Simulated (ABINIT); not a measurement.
# Quasiparticle gap of Ca2FeH6 (Fm-3m) in ABINIT, part 2 of 3

Wanted: ground state, empty states, screening and self-energy for Ca2FeH6 (Fm-3m).

ABINIT 10.8.3.22 (patched build); LDA and many-body steps on it, plane waves. Known limits of the many-body steps: not at the basis limit; no spin polarisation; d states lean on the start; coarse k mesh.

So far. Step 2 (Ground state): The gap is indirect, with the least direct gap 0.007 eV higher.

### Step 3. Bands along the symmetry lines

Level of this step: DFT, LDA, plane waves, norm-conserving pseudopotentials (ABINIT).

The cheap functional maps the bands first; the places of the edges decide which points the dearer methods must see.

run.abi

```
acell 3*1.0 Angstrom
rprim 
  0.000000000000 3.496077550000 3.496077550000
  3.496077550000 0.000000000000 3.496077550000
  3.496077550000 3.496077550000 0.000000000000
ntypat 3
znucl 20 26 1
natom 9
typat 1 1 2 3 3 3 3 3 3
xred 
  0.250000000000 0.250000000000 0.250000000000
  0.750000000000 0.750000000000 0.750000000000
  0.000000000000 0.000000000000 0.000000000000
  0.771967350000 0.228032650000 0.228032650000
  0.228032650000 0.771967350000 0.771967350000
  0.228032650000 0.771967350000 0.228032650000
  0.771967350000 0.228032650000 0.771967350000
  0.228032650000 0.228032650000 0.771967350000
  0.771967350000 0.771967350000 0.228032650000
pp_dirpath "pseudos"
pseudos "Ca.upf, Fe.upf, H.upf"
ecut 39
iscf -2
irdden 1
kptopt 0
nkpt 26
kpt 
  0.00000000 0.00000000 0.00000000
  0.12500000 0.00000000 0.12500000
  0.25000000 0.00000000 0.25000000
  0.37500000 0.00000000 0.37500000
  0.50000000 0.00000000 0.50000000
  0.53125000 0.06250000 0.53125000
  0.56250000 0.12500000 0.56250000
  0.59375000 0.18750000 0.59375000
  0.62500000 0.25000000 0.62500000
  0.37500000 0.37500000 0.75000000
  0.28125000 0.28125000 0.56250000
  0.18750000 0.18750000 0.37500000
  0.09375000 0.09375000 0.18750000
  0.00000000 0.00000000 0.00000000
  0.12500000 0.12500000 0.12500000
  0.25000000 0.25000000 0.25000000
  0.37500000 0.37500000 0.37500000
  0.50000000 0.50000000 0.50000000
  0.50000000 0.43750000 0.56250000
  0.50000000 0.37500000 0.62500000
  0.50000000 0.31250000 0.68750000
  0.50000000 0.25000000 0.75000000
  0.50000000 0.18750000 0.68750000
  0.50000000 0.12500000 0.62500000
  0.50000000 0.06250000 0.56250000
  0.50000000 0.00000000 0.50000000
istwfk *1
nband 28
nbdbuf 2
tolwfr 1e-08
nstep 40
prtwf 0
prtvol 0
indata_prefix "in"
outdata_prefix "out"
tmpdata_prefix "tmp"
```

Launch:

```console
$ abinit run.abi > log
```

Numbers of over 12 decimals in the logs are rounded to 6 here.

Log:

```text
.Version 10.8.3.22 of ABINIT. v10.8.2 released Aug 2026.

 Symmetries : space group Fm -3 m (#225); Bravais cF (face-center cubic)
[... echo of the input left out ...]
== DATASET  1 ==================================================================
-   mpi_nproc: 1, omp_nthreads: -1 (-1 if OMP is not activated)

--- !DatasetInfo
iteration_state: {dtset: 1, }
dimensions: {natom: 9, nkpt: 26, mband: 28, nsppol: 1, nspinor: 1, nspden: 1, mpw: 6754, }
cutoff_energies: {ecut:  39.0, pawecutdg:  -1.0, }
electrons: {nelect:   4.20000000E+01, charge:   0.00000000E+00, occopt:   1.00000000E+00, tsmear:   1.00000000E-02, }

 Real(R)+Recip(G) space primitive vectors, cartesian coordinates (Bohr,Bohr^-1):
 R(1)=  0.0000000  6.6066291  6.6066291  G(1)= -0.0756816  0.0756816  0.0756816
 R(2)=  6.6066291  0.0000000  6.6066291  G(2)=  0.0756816 -0.0756816  0.0756816
 R(3)=  6.6066291  6.6066291  0.0000000  G(3)=  0.0756816  0.0756816 -0.0756816
 Unit cell volume ucvol=  5.7672632E+02 bohr^3
 Angles (23,13,12)=  6.00000000E+01  6.00000000E+01  6.00000000E+01 degrees

 getcut: wavevector=  0.0000  0.0000  0.0000  ngfft=  54  54  54
         ecut(hartree)=     39.000   => boxcut(ratio)=   2.05660

--- Pseudopotential description ------------------------------------------------
- Ca Generated using ONCVPSP code by D. R. Hamann
- 20.00000  10.00000  180309                  znucl, zion, pspdat
12 -1012 2 -1 1724                            pspcod,pspxc,lmax,lloc,mmax
     nproj     2     2     2
  pspatm : epsatm=   12.51424511
         --- l  ekb(1:nproj) -->
             0   10.026170    0.975458
             1    2.942990    0.445396
             2   -3.490458   -1.115963
 pspatm: atomic psp has been read  and splines computed

- Fe Generated using ONCVPSP code by D. R. Hamann
- 26.00000  16.00000  180309                  znucl, zion, pspdat
12 -1012 2 -1 1408                            pspcod,pspxc,lmax,lloc,mmax
     nproj     2     2     2
  pspatm : epsatm=   15.14527392
         --- l  ekb(1:nproj) -->
[...]
pspatm: atomic psp has been read  and splines computed

- H Generated using ONCVPSP code by D. R. Hamann
-  1.00000   1.00000  180309                  znucl, zion, pspdat
12 -1012 1 -1 1180                            pspcod,pspxc,lmax,lloc,mmax
     nproj     2     1     0
  pspatm : epsatm=    0.35439867
         --- l  ekb(1:nproj) -->
[...]
1   -0.275071
 pspatm: atomic psp has been read  and splines computed

--------------------------------------------------------------------------------

================================================================================
 prteigrs : about to open file out_EIG
 Non-SCF case, kpt    1 (  0.00000  0.00000  0.00000), residuals and eigenvalues=
  7.62E-09  1.94E-09  2.11E-09  5.09E-09  4.76E-09  6.69E-09  2.57E-09  4.49E-09
[...]
Non-SCF case, kpt   26 (  0.50000  0.00000  0.50000), residuals and eigenvalues=
[...]
-3.0779E-02  1.4410E-02  2.6417E-02  6.8404E-02  8.3846E-02  8.3846E-02
  1.5349E-01  1.7573E-01  1.7573E-01  2.2037E-01  2.8044E-01  2.9302E-01
[...]
--- !ResultsGS
iteration_state: {dtset: 1, }
comment   : Summary of ground state results
lattice_vectors:
- [  0.0000000,   6.6066291,   6.6066291, ]
- [  6.6066291,   0.0000000,   6.6066291, ]
- [  6.6066291,   6.6066291,   0.0000000, ]
lattice_lengths: [   9.34318,    9.34318,    9.34318, ]
lattice_angles: [ 60.000,  60.000,  60.000, ] # degrees, (23, 13, 12)
lattice_volume:   5.7672632E+02
convergence: {deltae:  0.000E+00, res2:  0.000E+00, residm:  9.995E-09, diffor:  0.000E+00, }
etotal    :  -2.06246115E+02
entropy   :   0.00000000E+00
fermie    :   1.75970476E-01
cartesian_stress_tensor: null
pressure_GPa: null
xred      :
- [  2.5000E-01,   2.5000E-01,   2.5000E-01, Ca]
- [  7.5000E-01,   7.5000E-01,   7.5000E-01, Ca]
- [  0.0000E+00,   0.0000E+00,   0.0000E+00, Fe]
- [  7.7197E-01,   2.2803E-01,   2.2803E-01,  H]
- [  2.2803E-01,   7.7197E-01,   7.7197E-01,  H]
- [  2.2803E-01,   7.7197E-01,   2.2803E-01,  H]
- [  7.7197E-01,   2.2803E-01,   7.7197E-01,  H]
- [  2.2803E-01,   2.2803E-01,   7.7197E-01,  H]
- [  7.7197E-01,   7.7197E-01,   2.2803E-01,  H]
cartesian_forces: null
force_length_stats: {min: null, max: null, mean: null, }

 Integrated electronic density in atomic spheres:
 ------------------------------------------------
 Atom  Sphere_radius  Integrated_density
[...]
================================================================================

 ----iterations are completed or convergence reached----

 Mean square residual over all n,k,spin=   61.826E-10; max=  99.954E-10
 reduced coordinates (array xred) for    9 atoms
[...]
0.228032650000      0.228032650000      0.771967350000
       0.771967350000      0.771967350000      0.228032650000

 cartesian coordinates (angstrom) at end:
[...]
length scales=  1.889726125908  1.889726125908  1.889726125908 bohr
              =  1.000000000000  1.000000000000  1.000000000000 angstroms
 prteigrs : about to open file out_EIG
 Eigenvalues (hartree) for nkpt=  26  k points:
 kpt#   1, nband= 28, wtk=  1.00000, kpt=  0.0000  0.0000  0.0000 (reduced coord)
[...]
kpt#   2, nband= 28, wtk=  1.00000, kpt=  0.1250  0.0000  0.1250 (reduced coord)
[...]
kpt#   3, nband= 28, wtk=  1.00000, kpt=  0.2500  0.0000  0.2500 (reduced coord)
[...]
kpt#  25, nband= 28, wtk=  1.00000, kpt=  0.5000  0.0625  0.5625 (reduced coord)
[...]
0.31843    0.32873    0.36594    0.36810
 kpt#  26, nband= 28, wtk=  1.00000, kpt=  0.5000  0.0000  0.5000 (reduced coord)
[...]
-0.58794   -0.57834   -0.57834   -0.57743   -0.03078    0.01441    0.02642    0.06840
   0.08385    0.08385    0.15349    0.17573    0.17573    0.22037    0.28044    0.29302
   0.32717    0.32717    0.36592    0.36711

== END DATASET(S) ==============================================================
================================================================================

 -outvars: echo values of variables after computation  --------
            nband          28
             nkpt          26
          spgroup         225
 [... the other variables as echoed above ...]

 Calculation completed.
```

Wall time 3 min (1 MPI rank of Arm Neoverse V1, shared host); peak memory 0.14 GiB.

Numbers from this step:

```
gap                        : 1.206 eV
k of the valence top       : 0.5, 0.25, 0.75
k of the conduction bottom : 0.5, 0, 0.5
least direct gap           : 1.215 eV
```

The gap is 1.206 eV, −0.002 eV from the run before at this level.

The electronic bands at the labelled points (eV, zero at the top of the highest filled band):

| point | band 18 | band 19 | band 20 | band 21 | band 22 | band 23 | band 24 | band 25 |
| --- | --- | --- | --- | --- | --- | --- | --- | --- |
| Γ | -2.97 | -0.07 | -0.07 | -0.07 | 2.68 | 2.68 | 4.56 | 6.13 |
| X | -2.51 | -0.61 | -0.01 | -0.01 | 1.21 | 2.84 | 3.18 | 4.11 |
| U | -2.24 | -0.33 | -0.05 | -0.03 | 1.51 | 3.16 | 3.16 | 3.38 |
| jump to K | -2.24 | -0.33 | -0.05 | -0.03 | 1.51 | 3.16 | 3.16 | 3.38 |
| Γ | -2.97 | -0.07 | -0.07 | -0.07 | 2.68 | 2.68 | 4.56 | 6.13 |
| L | -2.22 | -0.25 | -0.09 | -0.09 | 2.59 | 2.59 | 3.47 | 4.17 |
| W | -2.27 | -0.17 | -0.17 | 0.00 | 1.62 | 2.99 | 3.25 | 3.25 |
| X | -2.51 | -0.61 | -0.01 | -0.01 | 1.21 | 2.84 | 3.18 | 4.11 |

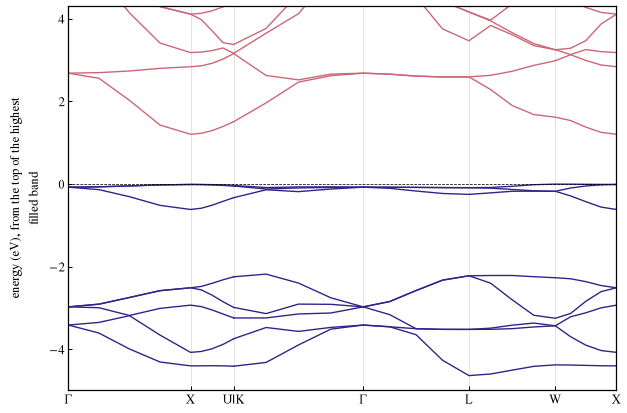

Electronic bands along the path; lines of filled and empty bands in two colours.

### Step 4. Empty states on the mesh, 2×2×2 mesh, 173 bands

The sums over transitions need many empty states on a uniform mesh; this step solves for them.

run.abi

```
acell 3*1.0 Angstrom
rprim 
  0.000000000000 3.496077550000 3.496077550000
  3.496077550000 0.000000000000 3.496077550000
  3.496077550000 3.496077550000 0.000000000000
ntypat 3
znucl 20 26 1
natom 9
typat 1 1 2 3 3 3 3 3 3
xred 
  0.250000000000 0.250000000000 0.250000000000
  0.750000000000 0.750000000000 0.750000000000
  0.000000000000 0.000000000000 0.000000000000
  0.771967350000 0.228032650000 0.228032650000
  0.228032650000 0.771967350000 0.771967350000
  0.228032650000 0.771967350000 0.228032650000
  0.771967350000 0.228032650000 0.771967350000
  0.228032650000 0.228032650000 0.771967350000
  0.771967350000 0.771967350000 0.228032650000
pp_dirpath "pseudos"
pseudos "Ca.upf, Fe.upf, H.upf"
ecut 39
ngkpt 2 2 2
nshiftk 1
shiftk 0 0 0
kptopt 1
chksymbreak 0
iscf -2
irdden 1
istwfk *1
nband 173
nbdbuf 14
tolwfr 1e-09
nstep 60
prtvol 0
indata_prefix "in"
outdata_prefix "out"
tmpdata_prefix "tmp"
```

Launch:

```console
$ abinit run.abi > log
```

Log:

```text
.Version 10.8.3.22 of ABINIT. v10.8.2 released Aug 2026.

 Symmetries : space group Fm -3 m (#225); Bravais cF (face-center cubic)
[... echo of the input left out ...]
== DATASET  1 ==================================================================
-   mpi_nproc: 1, omp_nthreads: -1 (-1 if OMP is not activated)

--- !DatasetInfo
iteration_state: {dtset: 1, }
dimensions: {natom: 9, nkpt: 3, mband: 173, nsppol: 1, nspinor: 1, nspden: 1, mpw: 6754, }
cutoff_energies: {ecut:  39.0, pawecutdg:  -1.0, }
electrons: {nelect:   4.20000000E+01, charge:   0.00000000E+00, occopt:   1.00000000E+00, tsmear:   1.00000000E-02, }

 Real(R)+Recip(G) space primitive vectors, cartesian coordinates (Bohr,Bohr^-1):
 R(1)=  0.0000000  6.6066291  6.6066291  G(1)= -0.0756816  0.0756816  0.0756816
 R(2)=  6.6066291  0.0000000  6.6066291  G(2)=  0.0756816 -0.0756816  0.0756816
 R(3)=  6.6066291  6.6066291  0.0000000  G(3)=  0.0756816  0.0756816 -0.0756816
 Unit cell volume ucvol=  5.7672632E+02 bohr^3
 Angles (23,13,12)=  6.00000000E+01  6.00000000E+01  6.00000000E+01 degrees

 getcut: wavevector=  0.0000  0.0000  0.0000  ngfft=  54  54  54
         ecut(hartree)=     39.000   => boxcut(ratio)=   2.05660

--- Pseudopotential description ------------------------------------------------
- Ca Generated using ONCVPSP code by D. R. Hamann
- 20.00000  10.00000  180309                  znucl, zion, pspdat
12 -1012 2 -1 1724                            pspcod,pspxc,lmax,lloc,mmax
     nproj     2     2     2
  pspatm : epsatm=   12.51424511
         --- l  ekb(1:nproj) -->
             0   10.026170    0.975458
             1    2.942990    0.445396
             2   -3.490458   -1.115963
 pspatm: atomic psp has been read  and splines computed

- Fe Generated using ONCVPSP code by D. R. Hamann
- 26.00000  16.00000  180309                  znucl, zion, pspdat
12 -1012 2 -1 1408                            pspcod,pspxc,lmax,lloc,mmax
     nproj     2     2     2
  pspatm : epsatm=   15.14527392
         --- l  ekb(1:nproj) -->
[...]
pspatm: atomic psp has been read  and splines computed

- H Generated using ONCVPSP code by D. R. Hamann
-  1.00000   1.00000  180309                  znucl, zion, pspdat
12 -1012 1 -1 1180                            pspcod,pspxc,lmax,lloc,mmax
     nproj     2     1     0
  pspatm : epsatm=    0.35439867
         --- l  ekb(1:nproj) -->
[...]
1   -0.275071
 pspatm: atomic psp has been read  and splines computed

--------------------------------------------------------------------------------

================================================================================
 prteigrs : about to open file out_EIG
 Non-SCF case, kpt    1 (  0.00000  0.00000  0.00000), residuals and eigenvalues=
  1.43E-10  2.03E-10  1.76E-10  2.26E-10  8.03E-11  1.22E-10  1.18E-10  1.04E-10
[...]
-2.9425E+00 -1.7108E+00 -1.7108E+00 -1.7108E+00 -1.2716E+00 -1.2691E+00
 -5.8631E-01 -5.8631E-01 -5.8631E-01 -5.7921E-01 -5.7921E-01 -5.7921E-01
 -1.0154E-01  5.0706E-02  5.0706E-02  6.6866E-02  6.6866E-02  6.6866E-02
[...]
2.6730E+00  2.6861E+00  2.6862E+00  2.6862E+00  2.7628E+00  2.7829E+00
  2.7829E+00  2.7829E+00  2.7893E+00  2.8312E+00  2.8312E+00  2.8318E+00
  2.8416E+00  2.8416E+00  2.8438E+00  2.8572E+00  2.8572E+00
 prteigrs : prtvol=0 or 1, do not print more k-points.

--- !ResultsGS
iteration_state: {dtset: 1, }
comment   : Summary of ground state results
lattice_vectors:
- [  0.0000000,   6.6066291,   6.6066291, ]
- [  6.6066291,   0.0000000,   6.6066291, ]
- [  6.6066291,   6.6066291,   0.0000000, ]
lattice_lengths: [   9.34318,    9.34318,    9.34318, ]
lattice_angles: [ 60.000,  60.000,  60.000, ] # degrees, (23, 13, 12)
lattice_volume:   5.7672632E+02
convergence: {deltae:  0.000E+00, res2:  0.000E+00, residm:  9.980E-10, diffor:  0.000E+00, }
etotal    :  -2.06246115E+02
entropy   :   0.00000000E+00
fermie    :   1.75970476E-01
cartesian_stress_tensor: null
pressure_GPa: null
xred      :
- [  2.5000E-01,   2.5000E-01,   2.5000E-01, Ca]
- [  7.5000E-01,   7.5000E-01,   7.5000E-01, Ca]
- [  0.0000E+00,   0.0000E+00,   0.0000E+00, Fe]
- [  7.7197E-01,   2.2803E-01,   2.2803E-01,  H]
- [  2.2803E-01,   7.7197E-01,   7.7197E-01,  H]
- [  2.2803E-01,   7.7197E-01,   2.2803E-01,  H]
- [  7.7197E-01,   2.2803E-01,   7.7197E-01,  H]
- [  2.2803E-01,   2.2803E-01,   7.7197E-01,  H]
- [  7.7197E-01,   7.7197E-01,   2.2803E-01,  H]
cartesian_forces: null
force_length_stats: {min: null, max: null, mean: null, }

 Integrated electronic density in atomic spheres:
 ------------------------------------------------
 Atom  Sphere_radius  Integrated_density
[...]
================================================================================

 ----iterations are completed or convergence reached----

 Mean square residual over all n,k,spin=   32.423E-11; max=  99.796E-11
 reduced coordinates (array xred) for    9 atoms
[...]
0.228032650000      0.228032650000      0.771967350000
       0.771967350000      0.771967350000      0.228032650000

 cartesian coordinates (angstrom) at end:
    1      1.748039     1.748039     1.748039
    2      5.244116     5.244116     5.244116
    3      0.000000     0.000000     0.000000
[...]
8      3.496078     3.496078     1.594440
    9      3.496078     3.496078     5.397715
 length scales=  1.889726125908  1.889726125908  1.889726125908 bohr
              =  1.000000000000  1.000000000000  1.000000000000 angstroms
 prteigrs : about to open file out_EIG
 Eigenvalues (hartree) for nkpt=   3  k points:
 kpt#   1, nband=173, wtk=  0.12500, kpt=  0.0000  0.0000  0.0000 (reduced coord)
[...]
2.60801    2.60801    2.67302    2.67302    2.67302    2.68606    2.68618    2.68618
   2.76278    2.78285    2.78285    2.78285    2.78933    2.83118    2.83118    2.83179
   2.84160    2.84160    2.84382    2.85719    2.85720
 prteigrs : prtvol=0 or 1, do not print more k-points.

== END DATASET(S) ==============================================================
================================================================================

 -outvars: echo values of variables after computation  --------
            nband         173
             nkpt           3
          spgroup         225
 [... the other variables as echoed above ...]

 Calculation completed.
```

The job ended after 2.1 min (1 MPI rank; peak memory 0.13 GiB).

Numbers from this step:

```
gap                                                           : 1.215 eV
k of the valence top                                          : 0.5, 0.5, 0
k of the conduction bottom                                    : 0.5, 0.5, 0
least direct gap                                              : 1.215 eV
k points computed                                             : 3
lowest point of the top converged band, above the valence top : 68.3128 eV
```

On this mesh the gap is 1.215 eV.

### Step 5. Screening, 2×2×2 mesh, 159 bands, screening to 176.9 eV

The RPA dielectric matrix is built and inverted for each q.

This step: RPA screening on LDA, plane waves, norm-conserving pseudopotentials.

run.abi, as its differences from that of step 4:

```diff
@@ -27,10 +27,11 @@
 chksymbreak 0
-iscf -2
-irdden 1
 istwfk *1
-nband 173
-nbdbuf 14
-tolwfr 1e-09
-nstep 60
-prtvol 0
+occopt 1
+irdwfk 1
+optdriver 3
+nband 159
+ecuteps 6.5
+inclvkb 2
+awtr 1
+symchi 1
 indata_prefix "in"
```

Launch:

```console
$ abinit run.abi > log
```

Log:

```text
.Version 10.8.3.22 of ABINIT. v10.8.2 released Aug 2026.

 Symmetries : space group Fm -3 m (#225); Bravais cF (face-center cubic)
[... echo of the input left out ...]
== DATASET  1 ==================================================================
-   mpi_nproc: 1, omp_nthreads: -1 (-1 if OMP is not activated)

--- !DatasetInfo
iteration_state: {dtset: 1, }
dimensions: {natom: 9, nkpt: 3, mband: 159, nsppol: 1, nspinor: 1, nspden: 1, mpw: 6754, }
cutoff_energies: {ecut:  39.0, pawecutdg:  -1.0, }
electrons: {nelect:   4.20000000E+01, charge:   0.00000000E+00, occopt:   1.00000000E+00, tsmear:   1.00000000E-02, }

 SCREENING: Calculation of the susceptibility and dielectric matrices

 Based on a program developped by R.W. Godby, V. Olevano, G. Onida, and L. Reining.
 Incorporated in ABINIT by V. Olevano, G.-M. Rignanese, and M. Torrent.
.Using double precision arithmetic ; gwpc =  8

[... cell and pseudopotentials left out ...]
--------------------------------------------------------------------------------

 ==== K-mesh for the wavefunctions ====
 Number of points in the irreducible wedge :     3
[... list of points left out ...]
 Together with 48 symmetry operations and time-reversal symmetry
 yields     8 points in the full Brillouin Zone.

 ==== Q-mesh for the screening function ====
 Number of points in the irreducible wedge :     3
[... list of points left out ...]
 Together with 48 symmetry operations and time-reversal symmetry
 yields     8 points in the full Brillouin Zone.

 setmesh: FFT mesh size selected  =    40x   40x   40
          total number of points  =        64000

 vcoul_init : cutoff-mode = AUXILIARY_FUNCTION
 q-points for optical limit:   1
     1)      0.000010    0.000020    0.000030

- screening: taking advantage of time-reversal symmetry
- Maximum band index for partially occupied states nbvw = 21
- Remaining bands to be divided among processors   nbcw = 138
- Number of bands treated by each node ~138

 Number of electrons calculated from density =   42.0000; Expected =   42.0000
 average of density, n =  0.072825
 r_s =    1.4855
 omega_plasma =   26.0313 [eV]

 calculating chi0 at frequencies [eV] :
  1    0.000000E+00    0.000000E+00
  2    0.000000E+00    2.603127E+01

--------------------------------------------------------------------------------
  q-point number  1        q = ( 0.000000, 0.000000, 0.000000) [r.l.u.]
--------------------------------------------------------------------------------
[... chi0 elements left out ...]
 For q-point:  0.000010 0.000020 0.000030
  dielectric constant =   5.0595
  dielectric constant without local fields =   5.9362

  Average fulfillment of the sum rule on Im[epsilon] for q-point    1 :     60.72  [%]
[... wings left out ...]
  q-point number  2        q = ( 0.500000, 0.000000, 0.000000) [r.l.u.]
--------------------------------------------------------------------------------
[... chi0 elements left out ...]
  Average fulfillment of the sum rule on Im[epsilon] for q-point    2 :     64.63  [%]

 [... 1 further q-points ...]
```

Wall time 79 s (1 MPI rank); peak memory 0.66 GiB.

This step gave:

```
ε∞ with local fields, on this mesh, along the program's q direction : 5.059
the same without local fields                                       : 5.936
plasma frequency                                                    : 26.03 eV
plane waves in the screening matrix                                 : 459
```

Local fields lower ε∞ by 15 %. On a Γ-centred mesh this coarse the value itself is usually too large, while a short band sum pulls it down.

(Part 2 of 3 ends here.)

[Paths, hosts, dates, memory and timing lines, banners, echoed tables and standing remarks are left out of the program output.]

[Logs are printed without paths, hosts, clocks, repeated set-up lines and the standing remarks that a program may print on its own settings, such as how far it seeks lower states.]

[Runs of the session that timed out or met a known fault of the program may be left out.]

[Hosts, paths, dates, database ids (printed as entryN), source tags and the programs' standing remarks are cut or masked in the printed files.]

[G0W0 gaps are taken among the corrected bands and points alone; a level outside them can change the order at an edge.]

[Where the unnamed code stands beside ABINIT at settings called matched, ABINIT's density can come from a denser mesh and the files from another edition; pairs whose starting gaps differed by over 0.03 eV were left out, so agreement reads better than it is.]
